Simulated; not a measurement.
# The vacancy V_O in SrO (Fm-3m) at charge +1, part 2 of 2

One charge state (+1) of a vacancy in SrO (Fm-3m), run in a cell of 54 host atoms with 1 O taken out.

Plane-wave PAW DFT, r2SCAN; relaxation and single points of a defect supercell at fixed charge in a uniform background.

So far: Set-up; Relaxing the atoms, r2SCAN.

## 2. Relaxing the atoms, r2SCAN (continued)

Level of this step: plane-wave PAW DFT, r2SCAN; relaxation of all atoms of a defect supercell at fixed charge in a uniform background; PAW set soft_1.

Step by step:

| step | energy less that of the first step (eV) | largest force component (eV/Å) |
| --- | --- | --- |
| 1 | 0.0000 | 1.5586 |
| 2 | -0.6637 | 0.9987 |
| 3 | -0.9609 | 0.0336 |
| 4 | -0.9609 | 0.0336 |
| 5 | -0.9622 | 0.0026 |

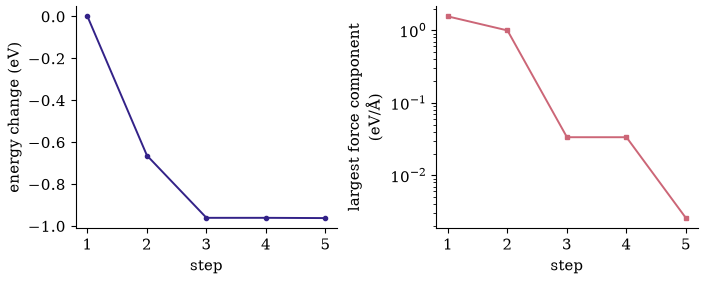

Energy and largest force along the relaxation.

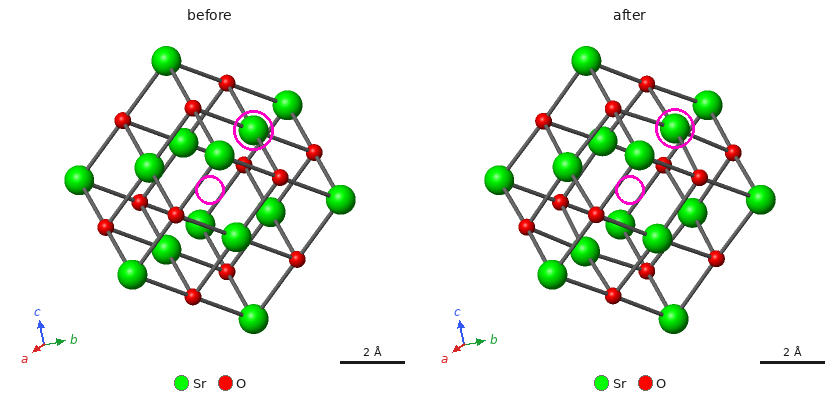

Before and after: the atoms that start within 5 Å of the centre. Sr33, which moves most, is ringed if it is among them. A ring with no atom in it marks the empty centre.

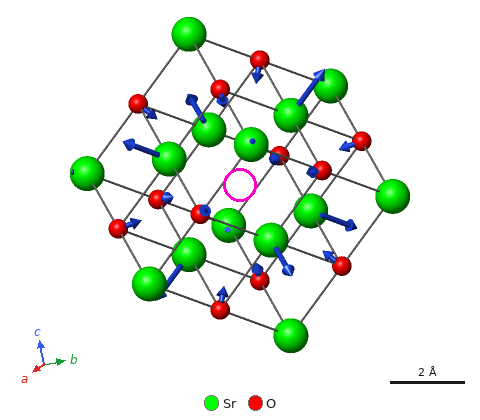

Displacements in the relaxation from the typed sites near the centre, exaggerated, the mean shift taken out; the longest in the cell stands for 0.08 Å. A ring marks the centre wherever it is empty.

The atoms that moved most (Å, from the sites as typed, ahead of the random displacement, the mean shift of all atoms taken out):

| atom | dx | dy | dz | length |
| --- | --- | --- | --- | --- |
| Sr33 | 0.081 | 0.001 | 0.001 | 0.081 |
| Sr27 | -0.001 | -0.001 | -0.080 | 0.080 |
| Sr31 | -0.001 | -0.080 | -0.001 | 0.080 |
| Sr45 | 0.001 | 0.080 | 0.001 | 0.080 |
| Sr49 | 0.001 | 0.001 | 0.080 | 0.080 |
| Sr43 | -0.080 | -0.001 | -0.001 | 0.080 |
| O38 | 0.000 | 0.020 | -0.021 | 0.029 |
| O10 | 0.021 | -0.020 | 0.000 | 0.029 |

The largest force component ends at 0.0026 eV/Å, within the tolerance of 0.02 eV/Å. The energy fell by 0.96 eV, counted from the randomly displaced start.

The atoms nearest to the centre after the run:

| atom | distance (Å) |
| --- | --- |
| Sr33 | 2.579 |
| Sr31 | 2.580 |
| Sr27 | 2.581 |
| Sr49 | 2.585 |
| Sr45 | 2.586 |
| Sr43 | 2.587 |
| O22 | 3.506 |
| O36 | 3.506 |
| O34 | 3.509 |
| O38 | 3.510 |
| O40 | 3.510 |
| O53 | 3.511 |
| O48 | 3.511 |
| O50 | 3.513 |
| O46 | 3.514 |
| O16 | 3.515 |

## 3. Single point

The relaxed structure is kept and the sampling changed to a 2×2×2 shifted mesh. This run also reports how far each state near the gap is spread, and the spin density at the nuclei.

The sampling is now a 2×2×2 shifted mesh.

Contents of qp1_M1.point/input.yaml:

```yaml
crystal:
  checkpoint: "../qp1_M1.relax.run"
  host: checkpoint
total_charge: 1
basis:
  ecutwfc: 500
  xc_grid: 2
hamiltonian:
  xc: r2scan
  pseudopotentials: { kind: paw, paw: { folder: soft_1 } }
kpoints:
  mp_grid: { grid: [2, 2, 2], shift: [0.5, 0.5, 0.5] }
magnetization:
  spin_polarized: true
  initial_magnetization: 1
  spin_locking: { lock_magnetization: hard }
scf:
  occupations: { method: fermi_dirac, width: 0.01 }
  max_iter: 60
output:
  forces: true
  eigenvalues: true
  charged_corrections:
    epsilon: 3.86
    static_epsilon: 21.43
    defect_position: [0.666667, 0.666667, 0.333333]
  eigenstates: { localisation: true }
  populations: true
  efg: {}
checkpoint:
  read: "../qp1_M1.relax.run"
  write: "../qp1_M1.point.run"
  compress: false
  write_wavefunctions: false
  write_every: 100000
```

Launch:

```bash
dft run input.yaml --threads 4 --pin off --max-ram 15073MiB --backend cpu --events-out ev --progress --plain --runs-dir out
```

Numbers of over 12 decimals in the logs are rounded to 6 here.

Log:

```text
[...]
crystal.checkpoint: the structure is that of <dir>, a `relax` run, at its step 5: its result, under r2scan at a charge of 1 e; 53 atoms read, 0 with a starting moment; crystal.structure_sha256 for this input is
Sr: output.efg is read without spin–orbit coupling, which moves field gradients at and beside such atoms by some per cent and up to a factor of two; PAW files take it under magnetization.noncollinear and magnetization.spin_orbit
[...]
Crystal: 53 atoms, lattice volume = 846.519 Å³
Basis set: ecut = 500 eV, 21595 PW (Γ), exchange–correlation on 160×160×160 points (8 copies of the dense FFT grid, shifted against one another)
Bands: 266, of which v1, the nominal top of the filled ones, is band 213 counted from 1 (212 counted from 0)
Symmetry: 1 space group operations
[...]
k-points: 4 of 8 (time reversal used)
[...]
Stability of the state it starts from, as read at its close in the collinear treatment: not read, because the mixer in use, unlike msr1, does not test its closes by its own steps (another_mixer); its run was given moments
Starting moments: Σ|m| = 1 μB on 53 of 53 sites; this step starts from the density that it was given
[...]
SCF iter   1: F=—  HF=-110867.350807 eV  |F-HF|=—  |Δ(HF+E_count)|=         —  Δρ=2.97e-4 (↑2.81e-4 ↓2.97e-4)  dr2=2.91e-3  dr2_τ=3.91e-5  dr2_m=3.26e-5  M=1.000 μB ∫|m|=1.035 μB  β_m=1.20  ethr=3.95e-7  ⟨swp⟩=11.1  Hψ=22485  notcnv=0  defer=45
eigensolver tolerance schedule calibrated: the retry pair's looser diagonalisation under-reported the residual by θ = 0.42 (0.11/decade); [...]
[...]
SCF iter   2: F=—  HF=-110867.350377 eV  |F-HF|=—  |Δ(HF+E_count)|=   4.30e-4  Δρ=1.18e-4 (↑1.16e-4 ↓1.18e-4)  dr2=5.05e-4  dr2_τ=9.41e-6  dr2_m=6.23e-7  M=1.000 μB ∫|m|=1.036 μB  β_m=1.20  ethr=3.95e-7  ⟨swp⟩=2.8  Hψ=3393  notcnv=0  defer=49  κ⁻¹=1.0e0(r=1)
[...]
SCF iter   8: F=-110867.352266 eV  HF=-110867.352266 eV  |F-HF|=4.85e-9  |Δ(HF+E_count)|=   2.03e-8  Δρ=8.72e-7 (↑8.52e-7 ↓8.72e-7)  dr2=1.58e-8  dr2_τ=3.09e-10  dr2_m=2.37e-10  M=1.000 μB ∫|m|=1.037 μB  ethr=9.51e-12  ⟨swp⟩=3.6  Hψ=5957  notcnv=0
SCF 1 converged in 8 iterations: F = -110867.352266 eV  dr2 = 1.58e-8
[...]
this state was not tested for a lower state beside it, because the mixer in use, unlike msr1, does not test its closes by its own steps (another_mixer; see scf.mixing.algorithm and scf.lower_state_search)
SCF converged after 8 iterations
Magnetization: 1.0000 μB (213.0000 up, 212.0000 down)
Absolute magnetization: 1.0352 μB (∫|ρ↑−ρ↓|, with the PAW one-centre terms)
[...]
Per-site moments (μB) at R_I (Å): [(7.287689441318971e-5, 1.030399), (0.00716781, 0.996842), (7.296180450628315e-5, 1.030444), [... 50 left out ...]
Free energy (F): -110867.352266 eV
[...]
Internal energy: -110867.352266 eV  (E = F + TS)
E sigma→0 (E₀):  -110867.352266 eV
Fermi energy:    11.329238 (↑ 11.484963, ↓ 10.306699) eV
[...]
--- Forces (eV/Å), atoms counted from 1 ---
  atom   1  Sr     0.00208525     0.00298418    -0.00155860
  atom   2  O      0.00538576     0.00379051     0.01219702
  [... 19 atoms left out ...]
  atom  22  O      0.00392417    -0.00356815    -0.00184056
  [... 4 atoms left out ...]
  atom  27  Sr     0.01044802     0.00619244     0.02633903
  [... 3 atoms left out ...]
  atom  31  Sr     0.00941472     0.02656372     0.00642186
  [... 1 atom left out ...]
  atom  33  Sr    -0.02738330    -0.00869866    -0.00962589
  atom  34  O      0.00193020    -0.00557447    -0.00509242
  [... 1 atom left out ...]
  atom  36  O      0.00299089    -0.00008973    -0.00352406
  [... 1 atom left out ...]
  atom  38  O      0.00043225    -0.00293431     0.00482796
  [... 4 atoms left out ...]
  atom  43  Sr     0.02493375     0.00692190     0.00783971
  [... 1 atom left out ...]
  atom  45  Sr    -0.00741329    -0.02543248    -0.00721881
  [... 3 atoms left out ...]
  atom  49  Sr    -0.00649574    -0.00616231    -0.02465367
  [... 4 atoms left out ...]
  max |Σ_I F_I| component: 1.64e-2 eV/Å
--- PAW observables at the nuclei: V_zz in 10²¹ V/m², potentials from the cell's mean, atoms counted from 1 ---
  [... 42 lines on atoms farther from the defect left out ...]
  atom  22  O  V_zz =    +0.430115   η = 0.0769   by run symmetry: allowed
            electrostatic potential = -627.233256 V   contact ρ = 2155.578873 e/Å³   contact ρ_s (e/Å³): all electrons +0.016689, valence +0.020026
  [... 8 lines on atoms farther from the defect left out ...]
  atom  27  Sr V_zz =    +9.324981   η = 0.0029   by run symmetry: allowed
[...]
atom  31  Sr V_zz =    +9.325821   η = 0.0032   by run symmetry: allowed
[...]
atom  33  Sr V_zz =    +9.325727   η = 0.0029   by run symmetry: allowed
[...]
atom  34  O  V_zz =    +0.419836   η = 0.0277   by run symmetry: allowed
[...]
atom  36  O  V_zz =    +0.431973   η = 0.0872   by run symmetry: allowed
[...]
atom  38  O  V_zz =    +0.428154   η = 0.0677   by run symmetry: allowed
[...]
atom  43  Sr V_zz =    +9.327896   η = 0.0025   by run symmetry: allowed
[...]
atom  45  Sr V_zz =    +9.333002   η = 0.0033   by run symmetry: allowed
[...]
atom  49  Sr V_zz =    +9.339082   η = 0.0030   by run symmetry: allowed
[...]
--- Charged-cell corrections in eV (Makov–Payne, q = +1.000 e, ε = 3.860 of the electrons, 21.430 with the ions) ---
[...]
E_corr1          = +0.569502  (monopole, q²α_M/2εL)
  F Makov-Payne    = n/a  (the rows are of the electrons' constant alone; dft place-levels tells what screens the charge)
[...]
--- Band table (eV; the first three rows and the last of 8) ---
[...]
[... further k-points left out ...]
--- Löwdin populations: 53 sites ---
  site symbol       q [e]    m [muB]
     0     Sr      8.3191     0.0006
     1      O      7.3795     0.0083
  [... 19 atoms left out ...]
    21      O      7.3870     0.0049
  [... 4 atoms left out ...]
    26     Sr      8.3773     0.0840
  [... 3 atoms left out ...]
    30     Sr      8.3773     0.0840
  [... 1 atom left out ...]
    32     Sr      8.3773     0.0840
    33      O      7.3871     0.0048
  [... 1 atom left out ...]
    35      O      7.3870     0.0049
  [... 1 atom left out ...]
    37      O      7.3870     0.0049
  [... 4 atoms left out ...]
    42     Sr      8.3773     0.0840
  [... 1 atom left out ...]
    44     Sr      8.3773     0.0840
  [... 3 atoms left out ...]
    48     Sr      8.3773     0.0840
  [... 4 atoms left out ...]
  spilling = 0.018843 (of n_electrons = 425.000000)
```

Elapsed: 3.5 min, on 4 threads of Arm Neoverse V2, shared host; peak memory 5.8 GiB.

The column dr2 measures how far the density is from self-consistency, as an energy; F and HF (Harris–Foulkes) agree once it is small.

Under r2SCAN at a 2×2×2 shifted mesh the largest force component on this structure is 0.03 eV/Å.

States next to the filling edge at the first k-point, on the run's own zero (eigenstates.tsv). The participation number counts the atoms that a state is spread over, of 53; bands count from 0.

| spin | band | energy (eV) | occupation | participation | largest share on | share |
| --- | --- | --- | --- | --- | --- | --- |
| down | 206 | 8.355 | 1.00 | 22.0 | O6 | 0.08 |
| down | 207 | 8.382 | 1.00 | 20.6 | O28 | 0.09 |
| down | 208 | 8.382 | 1.00 | 20.5 | O26 | 0.08 |
| down | 209 | 8.395 | 1.00 | 19.6 | O4 | 0.08 |
| down | 210 | 8.432 | 1.00 | 19.8 | O4 | 0.07 |
| down | 211 | 8.432 | 1.00 | 19.8 | O6 | 0.07 |
| down | 212 | 12.162 | 0.00 | 9.2 | Sr27 | 0.13 |
| down | 213 | 12.760 | 0.00 | 48.6 | Sr13 | 0.03 |
| down | 214 | 12.760 | 0.00 | 48.6 | Sr37 | 0.03 |
| down | 215 | 12.766 | 0.00 | 47.8 | Sr5 | 0.03 |
| down | 216 | 13.279 | 0.00 | 48.2 | Sr47 | 0.03 |
| up | 207 | 8.380 | 1.00 | 20.2 | O28 | 0.09 |
| up | 208 | 8.380 | 1.00 | 20.2 | O26 | 0.08 |
| up | 209 | 8.393 | 1.00 | 19.4 | O4 | 0.08 |
| up | 210 | 8.430 | 1.00 | 19.6 | O4 | 0.07 |
| up | 211 | 8.431 | 1.00 | 19.6 | O6 | 0.07 |
| up | 212 | 10.440 | 1.00 | 8.5 | Sr27 | 0.14 |
| up | 213 | 12.748 | 0.00 | 46.7 | Sr5 | 0.03 |
| up | 214 | 12.752 | 0.00 | 48.5 | Sr45 | 0.03 |
| up | 215 | 12.752 | 0.00 | 48.5 | Sr37 | 0.03 |
| up | 216 | 13.268 | 0.00 | 48.0 | Sr31 | 0.03 |
| up | 217 | 13.268 | 0.00 | 48.0 | Sr27 | 0.03 |

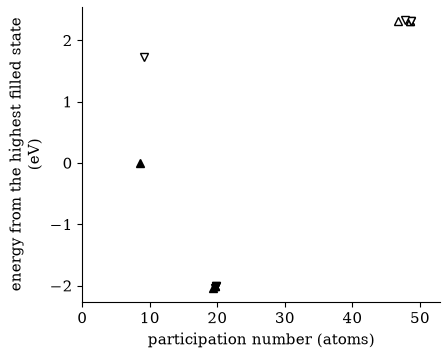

States next to the filling edge at the first k-point: energy against spread. Filled marks are occupied, open marks empty; triangles up and down are the spins.

Under r2SCAN at the first k-point of a 2×2×2 shifted mesh, the highest filled state is spin up, spread over 9 of 53 atoms, and the lowest empty one, 1.72 eV above it, is spin down, spread over 9 of 53 atoms.

Valence electrons by atom (Löwdin), nearest atoms first, with the excess over far atoms of the same element, which can also hold differences between inequivalent host sites (the log counts sites from 0):

| atom | distance from the centre (Å) | electrons | excess |
| --- | --- | --- | --- |
| Sr33 | 2.58 | 8.377 | 0.058 |
| Sr31 | 2.58 | 8.377 | 0.058 |
| Sr27 | 2.58 | 8.377 | 0.058 |
| Sr49 | 2.58 | 8.377 | 0.058 |
| Sr45 | 2.59 | 8.377 | 0.058 |
| Sr43 | 2.59 | 8.377 | 0.058 |
| O22 | 3.51 | 7.387 | 0.005 |
| O36 | 3.51 | 7.387 | 0.005 |

The atoms' spheres hold 0.20 of the 1 μB, none over 0.03 μB.

Contact couplings A = (2/3) μ0 ge μB gN μN ρs / (2S h), for each element's most abundant magnetic isotope:

| atom | isotope | distance from the centre (Å) | contact spin density (e/Å³) | A (MHz) |
| --- | --- | --- | --- | --- |
| Sr43 | 87Sr | 2.59 | 1.74 | -50.2 |
| Sr49 | 87Sr | 2.58 | 1.74 | -50.2 |
| Sr45 | 87Sr | 2.59 | 1.74 | -50.2 |
| Sr31 | 87Sr | 2.58 | 1.74 | -50.1 |
| Sr27 | 87Sr | 2.58 | 1.74 | -50.1 |
| Sr33 | 87Sr | 2.58 | 1.74 | -50.1 |
| O8 | 17O | 5.00 | 0.0590 | -5.3 |
| O12 | 17O | 5.00 | 0.0589 | -5.3 |
| O2 | 17O | 5.00 | 0.0589 | -5.3 |
| O20 | 17O | 5.00 | 0.0589 | -5.3 |

From the caveats of place-levels on the r2SCAN run of this state at a 2×2×2 shifted mesh, each cut to its opening words:

- charge +1 (1 μB): its alignment with the host at atomic sites is doubtful: the cell is too small to show whether the defect's potential has decayed: take a larger one
- charge +1 (1 μB): flagged: stability check not made

## 4. What came out

- charge: +1
- total moment: 1.00 μB, locked in the input
- energy gained in the first finished relaxation of this state as set up: 0.96 eV, from the randomly displaced start
- largest displacement from the ideal sites: 0.08 Å
- atoms nearest to the centre: Sr 2.58, Sr 2.58, Sr 2.58, Sr 2.58, Sr 2.59, Sr 2.59 Å
- correction by place-levels, image charge and alignment (r2SCAN): 0.05 eV
- highest filled state at the first k-point: spin up, spread over 9 of 53 atoms
- lowest empty state at the first k-point: 1.72 eV above it, spin down, spread over 9 of 53 atoms
- largest contact hyperfine coupling: -50 MHz (87Sr, Sr43)

What this shows: At charge +1 the cell relaxes by 0.96 eV from its start (a figure that depends in part on that start) in its first finished relaxation; after the last one (r2SCAN) atoms stand up to 0.08 Å from the ideal sites; at the first k-point the highest filled state is spread over 9 of 53 atoms and the lowest empty one lies 1.72 eV above it. place-levels (r2SCAN) holds charge +1 at 1 μB, and puts (+2/+1) at 1.62 eV and (+1/0) at 3.52 eV above the valence top, with a gap of 3.74 eV. The energy fell by 0.962 eV from the randomly displaced start; against the sites as typed, Sr33 ends farthest off, by 0.08 Å, once the mean shift is taken out. Against a neutral run at the same places, place-levels reads the difference in charge as narrow (1.00 Å where it is widest against the cell, wide from 1.50 Å); the carrier so read can be that of either run. Keep in mind: r2SCAN makes the gap too small and tends to spread out bound carriers.

[Logs are printed without paths, hosts, clocks, repeated set-up lines and the standing remarks that a program may print on its own settings, such as how far it seeks lower states.]

[Hosts, paths, dates, database ids (printed as entryN), source tags and the programs' standing remarks are cut or masked in the printed files.]

[A defect's name tells the site on which it was built; relaxed atoms can leave that site.]

[For some hosts the program warned that the k-mesh of the response run may be too coarse for force constants and the static dielectric constant; such warnings are not shown here.]
